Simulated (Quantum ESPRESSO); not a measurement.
# ZrN: phonon dispersion

ZrN, cubic, space group Fm3̄m (No. 225); a = 4.528 Å. The plot shows phonons computed with LDA in Quantum ESPRESSO by density-functional perturbation theory on 4 × 4 × 4 wavevectors. Acoustic and optical branches have colours of their own.

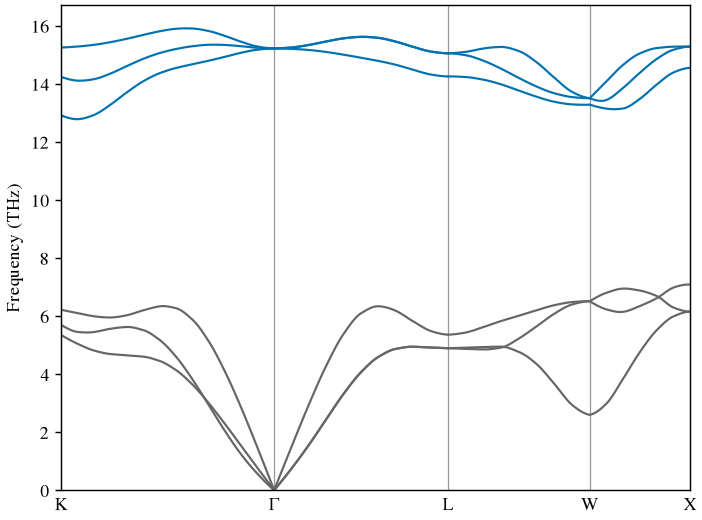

With two atoms in the primitive cell there are six branches, three of them acoustic. Between 7.09 and 12.78 THz there are no modes; this gap parts the acoustic from the optical branches on these lines. Along Γ–L, for example, the two lowest branches coincide: they are the transverse acoustic pair, which reaches 4.89 THz at L.

| point | frequencies (THz) |
| --- | --- |
| K | 5.34, 5.69, 6.21, 12.91, 14.23, 15.25 |
| Γ | 0.00 (3×), 15.22 (3×) |
| L | 4.89 (2×), 5.36, 14.26, 15.05 (2×) |
| W | 2.60, 6.51 (2×), 13.28, 13.51 (2×) |
| X | 6.15 (2×), 7.09, 14.55, 15.28 (2×) |

Measured cost of this study's runs, whether or not they are used above (LDA, ZrN, 2 atoms, k-mesh 8×8×8, cutoff 1142.9 eV), all on 8 MPI ranks of Arm Neoverse V1, shared host:

| program | run | q-mesh | wall time |
| --- | --- | --- | --- |
| Quantum ESPRESSO's pw.x | SCF | – | 3.3 s |
| Quantum ESPRESSO's ph.x | phonons by linear response | 4×4×4 | 12 min |
| Quantum ESPRESSO's epw.x | Wannier functions and couplings on the coarse meshes | 4×4×4 | 19 min |

Each time is that of one step. Some steps read the files of earlier runs, which need not all be listed here.

[This study's Quantum ESPRESSO runs used version 7.5.]
